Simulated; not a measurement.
# How Mo₃Si reflects light

Mo₃Si (space group Pm3̄n, No. 223), with a = 4.889 Å. The response was computed with PBE, from independent transitions between the bands, on a mesh of 6 × 6 × 6 k-points. The carriers enter as a Drude term with a damping of 0.05 eV, which is set by hand.

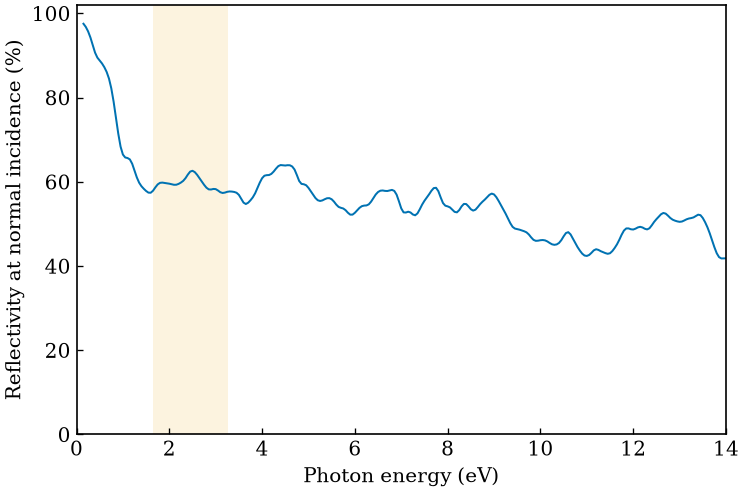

At 0.5 eV the metal reflects 89 % of the light. Within the visible range (shaded) the value runs between 57 and 63 %. Reflectivity falls under one half at 9.4 eV. The carriers alone would have a plasma energy of 5.7 eV; transitions between bands shape the curve as well.

The mesh is coarse for a metal, so the part at low energy may not be settled. Local fields are left out.

Run time: 2.5 min on 4 threads of Intel Xeon at 2.50GHz (Skylake/Cascade Lake), shared host (SCF and optical response, PBE, SiMo3, 8 atoms, k-mesh 5×5×5, cutoff 420 eV, dense mesh 6×6×6).
